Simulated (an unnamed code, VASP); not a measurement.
# InSe in two plane-wave programs, part 2 of 3

One calculation is typed for both programs; each brings its own data sets. How far apart do they land?  Valence electrons are named where the data sets of a main pair hold unlike numbers.

VASP 6.6.1 and the unnamed code.

So far. Step 2 (VASP: band structure, LDA): Spin-orbit coupling is off here; with elements this heavy it splits and shifts levels by tenths of an eV or more. The PAW data sets were made with PBE, though LDA sets exist; pressures can shift by 1 GPa and more with it.

### Step 4. Comparison

Known differences besides the potentials themselves: the two LDA forms differ slightly; the data sets hold 58 valence electrons in the unnamed code (on its default PAW (the set named soft_2) files) and 38 in VASP; the cutoff is 420 eV in the unnamed code and 400 eV in VASP; the unnamed code makes its cores anew for this functional, VASP keeps those of its PBE data sets; VASP's log shows a relativistic correction to its local exchange, the unnamed code's none. Total energies have different zeros and are not compared.

The two programs side by side:

| quantity | unnamed code | VASP | difference |
| --- | --- | --- | --- |
| pressure (GPa) | -1.22 | -1.02 | -0.20 |
| gap over the path points (eV) | 0.171 | 0.180 | -0.010 |

Forces (eV/Å; atoms numbered as in POSCAR):

| atom | unnamed code x, y, z | VASP x, y, z |
| --- | --- | --- |
| In1 | 0.000, 0.000, 0.085 | 0.000, 0.000, 0.116 |
| In2 | 0.000, 0.000, -0.082 | 0.000, 0.000, -0.113 |
| Se3 | 0.000, 0.000, 0.125 | 0.000, 0.000, 0.081 |
| Se4 | 0.000, 0.000, -0.128 | 0.000, 0.000, -0.084 |

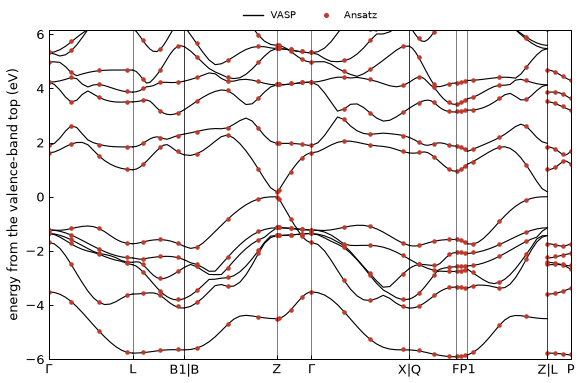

Bands from VASP (lines) and levels from the unnamed code (dots). Dots without a line are higher empty bands that the VASP plot leaves out.

Levels at points of the path, from each program's valence-band top (eV; 4 filled, then empty):

| k (reciprocal lattice) | unnamed code | VASP |
| --- | --- | --- |
| 0.000 0.000 0.000 | -1.34 -1.34 -1.21 -1.21 1.62 1.90 4.25 | -1.36 -1.36 -1.22 -1.22 1.62 1.89 4.23 |
| 0.133 0.000 0.000 | -1.72 -1.57 -1.40 -1.17 1.94 2.62 3.51 | -1.74 -1.59 -1.41 -1.18 1.95 2.62 3.50 |
| 0.300 0.000 0.000 | -2.10 -2.08 -1.91 -1.17 1.52 1.93 3.69 | -2.12 -2.09 -1.93 -1.17 1.50 1.93 3.67 |
| 0.467 0.000 0.000 | -2.45 -2.39 -2.23 -1.71 1.02 1.84 3.52 | -2.46 -2.41 -2.25 -1.72 1.01 1.84 3.50 |
| 0.500 0.036 -0.036 | -2.76 -2.49 -2.28 -1.66 1.20 1.98 3.58 | -2.78 -2.51 -2.29 -1.67 1.19 1.98 3.56 |
| 0.500 0.096 -0.096 | -3.46 -3.01 -2.20 -1.58 1.83 2.19 3.18 | -3.49 -3.02 -2.21 -1.58 1.82 2.19 3.17 |
| 0.500 0.156 -0.156 | -3.78 -2.76 -2.23 -1.71 1.68 2.25 3.10 | -3.81 -2.77 -2.25 -1.72 1.66 2.26 3.09 |
| 0.778 0.500 0.222 | -3.45 -2.57 -2.48 -1.86 1.60 2.40 3.54 | -3.47 -2.58 -2.50 -1.86 1.58 2.41 3.53 |
| 0.671 0.500 0.329 | -2.97 -2.62 -2.22 -0.83 2.27 2.55 3.93 | -2.99 -2.64 -2.24 -0.84 2.28 2.54 3.92 |
| 0.564 0.500 0.436 | -1.98 -1.58 -1.28 -0.08 1.02 2.54 3.65 | -2.00 -1.59 -1.29 -0.08 1.03 2.53 3.63 |

The forces differ by 22 meV/Å r.m.s., which is 37.9 % of the r.m.s. force of 0.058 eV/Å (both taken over all components). Among the levels compared at these points, filled levels agree within 24 meV and empty ones within 23 meV.

### Step 5. What the set-up changes

Further runs change the set-up of one program: the unnamed code's method, potentials or start, or VASP's data sets, cutoff or form of LDA. The table gives the unnamed code less VASP for each quantity, since a change that brings one quantity closer may part another.

| run | r.m.s. force difference (meV/Å) | pressure (GPa) | gap over the path points (eV) |
| --- | --- | --- | --- |
| as above | 22 | -0.20 | -0.0099 |
| cores kept as stored | 19 | -0.17 | -0.0079 |
| unnamed code's all-electron LAPW method | 21 | -0.20 | -0.0069 |
| unnamed code's larger PAW set (cutoff 620 eV) | 21 | -0.20 | -0.0085 |
| norm-conserving potentials (cutoff 1170 eV) | 23 | -0.22 | -0.016 |

Wall times of the further runs, in the table's order: the unnamed code 11 s, the unnamed code 67 s, the unnamed code 25 s and the unnamed code 42 s, on 2 threads of Arm Neoverse N1, shared host.

### Step 6. VASP: band structure, PBEsol

The same path points are solved in both programs, so levels can be compared one by one.

The input, INCAR:

```
SYSTEM = InSe
PREC = Accurate
ENCUT = 400
EDIFF = 1E-06
NELM = 100
ISMEAR = 0
SIGMA = 0.02
LREAL = .FALSE.
ALGO = Normal
GGA = PS
NBANDS = 33
LORBIT = 11
LWAVE = .FALSE.
LCHARG = .FALSE.
KPAR = 8
```

The input, POSCAR:

```
InSe
1.0
    2.0000000000      1.1547005384      8.3166666667
   -2.0000000000      1.1547005384      8.3166666667
    0.0000000000     -2.3094010768      8.3166666667
In Se
2 2
Direct
    0.0000000000      0.0000000000      0.0000000000
    0.1122000000      0.1122000000      0.1122000000
    0.6155000000      0.6155000000      0.6155000000
    0.8300000000      0.8300000000      0.8300000000
```

The input, KPOINTS:

```
Automatic mesh
0
Gamma
4 4 4
0 0 0
```

The input, KPOINTS_OPT:

```
Line mode
16
Line-mode
Reciprocal
  0.00000000   0.00000000   0.00000000 GAMMA
  0.50000000   0.00000000   0.00000000 L

  0.50000000   0.00000000   0.00000000 L
  0.50000000   0.17951802  -0.17951802 B1

  0.82048198   0.50000000   0.17951802 B
  0.50000000   0.50000000   0.50000000 Z

  0.50000000   0.50000000   0.50000000 Z
  0.00000000   0.00000000   0.00000000 GAMMA

  0.00000000   0.00000000   0.00000000 GAMMA
  0.33975901   0.00000000  -0.33975901 X

  0.66024099   0.33975901   0.00000000 Q
  0.50000000   0.50000000   0.00000000 F

  0.50000000   0.50000000   0.00000000 F
  0.66024099   0.66024099   0.17951802 P1

  0.66024099   0.66024099   0.17951802 P1
  0.50000000   0.50000000   0.50000000 Z

  0.50000000   0.00000000   0.00000000 L
  0.82048198   0.33975901   0.33975901 P
```

Potentials, in the order of the species: In_d and Se (PBE family, release 64).

Run with:

```bash
> mpirun -np 8 vasp_std
```

Numbers of over 12 decimals in the logs are rounded to 6 here.

The log of the run:

```text
[banner, memory and clock lines left out]
running    8 mpi-ranks, on    1 nodes
[...]
[... a notice as in an earlier step ...]

 [... a notice as in an earlier step ...]

 LDA part: xc-table for (Slater+PW92), standard interpolation
 POSCAR, INCAR and KPOINTS ok, starting setup
[...]
entering main loop
       N       E                     dE             d eps       ncg     rms          rms(c)
DAV:   1     0.321638455027E+03    0.32164E+03   -0.14246E+04   866   0.106E+03
DAV:   2     0.223544191564E+02   -0.29928E+03   -0.28387E+03   883   0.312E+02
DAV:   3    -0.143515543601E+02   -0.36706E+02   -0.36094E+02  1060   0.119E+02
DAV:   4    -0.159219966905E+02   -0.15704E+01   -0.15669E+01  1036   0.259E+01
[...]
DAV:  12    -0.155118908387E+02    0.35063E-05   -0.12554E-05  1315   0.343E-02    0.135E-02
DAV:  13    -0.155118934860E+02   -0.26473E-05   -0.38803E-06   834   0.792E-03    0.548E-03
DAV:  14    -0.155118938453E+02   -0.35928E-06   -0.93647E-07   810   0.109E-02
   1 F= -.15511894E+02 E0= -.15511894E+02  d E =-.180314E-22
 Start KPOINTS_OPT (optional k-point list driver)
k-point batch [1-13\144]
       N       E                     dE             ncg
DAV:   1     0.151578028620E+04   -0.37176E+04      858
DAV:   2    -0.239805507777E+04   -0.39138E+04      866
DAV:   3    -0.289423718376E+04   -0.49618E+03     1056
DAV:   4    -0.291663993182E+04   -0.22403E+02     1011
DAV:   5    -0.291762952613E+04   -0.98959E+00     1340
DAV:   6    -0.291764255195E+04   -0.13026E-01     1052
DAV:   7    -0.291764313706E+04   -0.58511E-03     1308
DAV:   8    -0.291764314923E+04   -0.12164E-04     1100
DAV:   9    -0.291764314958E+04   -0.35435E-06      708
[...]
k-point batch [144-144\144]
       N       E                     dE             ncg
DAV:   1     0.120554871255E+05   -0.91434E+03       66
DAV:   2     0.117664326747E+05   -0.28905E+03       66
DAV:   3     0.117329358282E+05   -0.33497E+02       75
DAV:   4     0.117314780022E+05   -0.14578E+01       84
DAV:   5     0.117314108678E+05   -0.67134E-01      100
DAV:   6     0.117314093299E+05   -0.15379E-02       92
DAV:   7     0.117314092960E+05   -0.33859E-04       92
DAV:   8     0.117314092951E+05   -0.87662E-06       84
```

From OUTCAR (step 6):

```text
  Total        0.6218383      0.6218383     -0.1570668      0.0000000     -0.0000000      0.0000000
  in kB        8.6454613      8.6454613     -2.1837104      0.0000000     -0.0000000      0.0000000
  external PRESSURE =       5.0357374 kB  Pullay stress =       0.0000000 kB

 POSITION                                       TOTAL-FORCE (eV/Angst)
 -----------------------------------------------------------------------------------
      0.00000      0.00000      0.00000         0.000000      0.000000      0.160346
      0.00000      0.00000      2.79939         0.000000      0.000000     -0.158310
      0.00000      0.00000     15.35673         0.000000     -0.000000     -0.037753
      0.00000      0.00000     20.70850         0.000000     -0.000000      0.035717
 -----------------------------------------------------------------------------------
    total drift:                                0.000000     -0.000000     -0.000141

  FREE ENERGIE OF THE ION-ELECTRON SYSTEM (eV)
  ---------------------------------------------------
  free  energy   TOTEN  =       -15.5118938453 eV

  energy  without entropy=      -15.5118938453  energy(sigma->0) =      -15.51189385

[... 2 parts as in an earlier step ...]

[... 1 further part left out ...]
[key lines of the parts left out:]
E-fermi :   4.3124
```

The run ends at a pressure of 0.50 GPa, with forces up to 0.16 eV/Å.

### Step 7. The unnamed code: band structure, PBEsol

The same cell, functional, mesh and smearing now go to the unnamed code, which takes its cutoff from its data sets.

The input, input.yaml:

```yaml
crystal:
  lattice:
    - [2.0, 1.1547005384, 8.3166666667]
    - [-2.0, 1.1547005384, 8.3166666667]
    - [0.0, -2.3094010768, 8.3166666667]
  atoms:
    - { symbol: In, position: [0.0, 0.0, 0.0] }
    - { symbol: In, position: [0.1122, 0.1122, 0.1122] }
    - { symbol: Se, position: [0.6155, 0.6155, 0.6155] }
    - { symbol: Se, position: [0.83, 0.83, 0.83] }
hamiltonian:
  xc: pbesol
  pseudopotentials: { kind: paw }
kpoints:
  mp_grid: { grid: [4, 4, 4] }
  band_path:
    path:
      - [0.0, 0.0, 0.0]
      - [0.13333, 0.0, 0.0]
      - [0.3, 0.0, 0.0]
      - [0.46667, 0.0, 0.0]
      - [0.5, 0.0359, -0.0359]
      - [0.5, 0.09574, -0.09574]
      - [0.5, 0.15558, -0.15558]
      - [0.77775, 0.5, 0.22225]
      - [0.67092, 0.5, 0.32908]
      - [0.5641, 0.5, 0.4359]
      - [0.5, 0.5, 0.5]
      - [0.46667, 0.46667, 0.46667]
      - [0.3, 0.3, 0.3]
      - [0.13333, 0.13333, 0.13333]
      - [0.0, 0.0, 0.0]
      - [0.11325, 0.0, -0.11325]
      - [0.20386, 0.0, -0.20386]
      - [0.31711, 0.0, -0.31711]
      - [0.62819, 0.37181, 0.0]
      - [0.57478, 0.42522, 0.0]
      - [0.52137, 0.47863, 0.0]
      - [0.52137, 0.52137, 0.02394]
      - [0.57478, 0.57478, 0.08378]
      - [0.62819, 0.62819, 0.14361]
      - [0.64956, 0.64956, 0.20088]
      - [0.59614, 0.59614, 0.30771]
      - [0.54273, 0.54273, 0.41454]
      - [0.5, 0.0, 0.0]
      - [0.60683, 0.11325, 0.11325]
      - [0.71365, 0.22651, 0.22651]
      - [0.82048, 0.33976, 0.33976]
    npoints: 1
scf:
  occupations: { method: gaussian, width: 0.02 }
  n_extra_bands: 8
output:
  forces: true
  stress: true
  eigenvalues: true
```

Run with:

```bash
> dft run input.yaml --threads 2 --pin off --max-ram 4608MiB --backend cpu --events-out ev --progress --plain --runs-dir out
```

The log of the run:

```text
[...]
Crystal: 4 atoms, lattice volume = 115.239 Å³
Basis set: ecut = 420 eV, 2283 PW (Γ), FFT grids on a1−a3, a2−a3, a3, exchange–correlation on 54×54×120 points (8 copies of the dense FFT grid, shifted against one another)
Bands: 37, of which v1, the nominal top of the filled ones, is band 29 counted from 1 (28 counted from 0)
Symmetry: 6 space group operations
[...]
k-point 0: bands = [... 25 lower, 6.0300, 6.0300, 6.1629, 6.1629, 9.0801, 9.3601, 11.6795, 11.6795, ... 4 higher]
  k-point 1: bands = [... 25 lower, 5.3579, 5.4269, 5.6175, 6.3139, 9.2732, 9.4926, 11.2927, 11.5329, ... 4 higher]
  k-point 2: bands = [... 25 lower, 4.8942, 4.9756, 5.1357, 5.6649, 8.4277, 9.2959, 10.9380, 11.2853, ... 4 higher]
  k-point 12: bands = [... 25 lower, 5.9598, 6.2415, 6.2415, 7.3846, 7.6765, 9.4381, 11.5804, 11.5804, ... 4 higher]
[key lines of the parts left out:]
SCF converged after 6 iterations
Free energy (F): -21901.078958 eV
Fermi energy:    7.530534 eV
P = ⅓ Tr σ = 0.4615 GPa (4.615 kbar)
```

Wall time 10 s (2 threads of Arm Neoverse N1, shared host); peak memory 0.36 GiB; 20 s of CPU time.

### Step 8. Side by side

What differs besides the data sets and the points named for the pairs above, as far as they apply: the data sets hold 58 valence electrons in the unnamed code (on its default PAW (the set named soft_2) files) and 38 in VASP; VASP leaves aspherical gradient terms in its spheres out (LASPH is not set), the unnamed code keeps them. Total energies have different zeros and are not compared.

The two programs side by side:

| quantity | unnamed code | VASP | difference |
| --- | --- | --- | --- |
| pressure (GPa) | 0.46 | 0.50 | -0.04 |
| gap over the path points (eV) | 0.292 | 0.276 | +0.016 |

Forces (eV/Å; atoms numbered as in POSCAR):

| atom | unnamed code x, y, z | VASP x, y, z |
| --- | --- | --- |
| In1 | 0.000, 0.000, 0.142 | 0.000, 0.000, 0.160 |
| In2 | 0.000, 0.000, -0.140 | 0.000, 0.000, -0.158 |
| Se3 | 0.000, 0.000, -0.016 | 0.000, 0.000, -0.038 |
| Se4 | 0.000, 0.000, 0.014 | 0.000, 0.000, 0.036 |

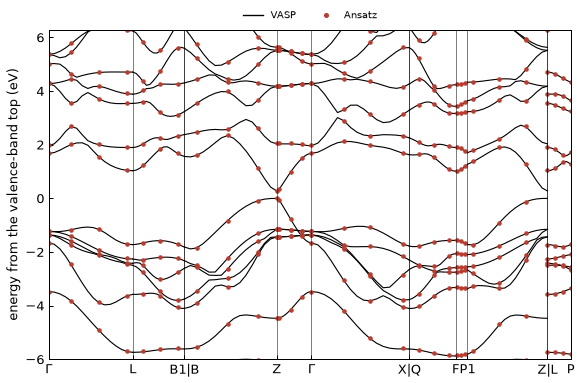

Bands from VASP (lines) and levels from the unnamed code (dots). Dots without a line are higher empty bands that the VASP plot leaves out.

Levels at points of the path, from each program's valence-band top (eV; 4 filled, then empty):

| k (reciprocal lattice) | unnamed code | VASP |
| --- | --- | --- |
| 0.000 0.000 0.000 | -1.35 -1.35 -1.22 -1.22 1.70 1.98 4.29 | -1.36 -1.36 -1.23 -1.23 1.68 1.96 4.28 |
| 0.133 0.000 0.000 | -1.73 -1.58 -1.41 -1.16 2.02 2.69 3.55 | -1.74 -1.59 -1.42 -1.17 2.01 2.68 3.54 |
| 0.300 0.000 0.000 | -2.11 -2.09 -1.92 -1.16 1.56 2.01 3.72 | -2.12 -2.09 -1.93 -1.16 1.54 2.00 3.71 |
| 0.467 0.000 0.000 | -2.44 -2.40 -2.24 -1.70 1.06 1.91 3.55 | -2.45 -2.41 -2.25 -1.71 1.04 1.90 3.54 |
| 0.500 0.036 -0.036 | -2.76 -2.50 -2.28 -1.66 1.23 2.04 3.61 | -2.77 -2.51 -2.29 -1.66 1.22 2.03 3.60 |
| 0.500 0.096 -0.096 | -3.47 -3.02 -2.19 -1.57 1.85 2.25 3.21 | -3.48 -3.02 -2.20 -1.58 1.84 2.25 3.20 |
| 0.500 0.156 -0.156 | -3.79 -2.76 -2.23 -1.70 1.69 2.33 3.12 | -3.80 -2.77 -2.24 -1.71 1.68 2.32 3.11 |
| 0.778 0.500 0.222 | -3.46 -2.57 -2.50 -1.84 1.61 2.48 3.55 | -3.47 -2.57 -2.50 -1.85 1.60 2.47 3.54 |
| 0.671 0.500 0.329 | -2.98 -2.62 -2.23 -0.83 2.35 2.57 3.99 | -2.98 -2.63 -2.24 -0.83 2.34 2.57 3.97 |
| 0.564 0.500 0.436 | -1.99 -1.59 -1.29 -0.08 1.12 2.61 3.69 | -2.00 -1.60 -1.30 -0.08 1.10 2.59 3.67 |

The forces differ by 12 meV/Å r.m.s., which is 17.4 % of the r.m.s. force of 0.067 eV/Å (both taken over all components). Among the levels compared at these points, filled levels agree within 13 meV and empty ones within 22 meV. The unnamed code's pressure holds a Pulay correction of 0.03 GPa; VASP's holds none.

### Step 9. The unnamed code: band structure, r2SCAN

The same path points are solved in both programs, so levels can be compared one by one.

Changes to input.yaml since step 7:

```diff
@@ -11,3 +11,3 @@
 hamiltonian:
-  xc: pbesol
+  xc: r2scan
   pseudopotentials: { kind: paw }
@@ -56 +56,5 @@
   eigenvalues: true
+  write_density: true
+  write_potential: true
+  elf: true
+  volumetric_format: npy
```

The log of the run:

```text
[...]
Crystal: 4 atoms, lattice volume = 115.239 Å³
Basis set: ecut = 500 eV, 2947 PW (Γ), FFT grids on a1−a2, a2, −a2+a3, exchange–correlation on 120×256×120 points (64 copies of the dense FFT grid, shifted against one another)
Bands: 37, of which v1, the nominal top of the filled ones, is band 29 counted from 1 (28 counted from 0)
Symmetry: 6 space group operations
[...]
k-point 0: bands = [... 25 lower, 5.8676, 5.8676, 5.9996, 5.9996, 9.4032, 9.8540, 11.9696, 11.9696, ... 4 higher]
  k-point 1: bands = [... 25 lower, 5.2185, 5.2604, 5.4498, 6.1994, 9.5778, 9.7996, 11.6964, 11.9465, ... 4 higher]
  k-point 2: bands = [... 25 lower, 4.7734, 4.8005, 4.9602, 5.5381, 8.6967, 9.5902, 11.2931, 11.6532, ... 4 higher]
  k-point 12: bands = [... 25 lower, 5.7957, 6.0794, 6.0794, 7.2987, 8.1124, 9.9053, 11.8729, 11.8729, ... 4 higher]
[key lines of the parts left out:]
SCF converged after 7 iterations
Free energy (F): -22182.516963 eV
Fermi energy:    7.705532 eV
P = ⅓ Tr σ = 1.4307 GPa (14.307 kbar)
```

The job ended after 30 s (2 threads; peak memory 0.59 GiB).

[end of part 2 of 3]

[Lines on the potential files, build, host, timing and source positions are cut from VASP's logs without a mark.]

[Logs are printed without paths, hosts, clocks, repeated set-up lines and the standing remarks that a program may print on its own settings, such as how far it seeks lower states.]

[Hosts, paths, dates, database ids (printed as entryN), source tags and the programs' standing remarks are cut or masked in the printed files.]
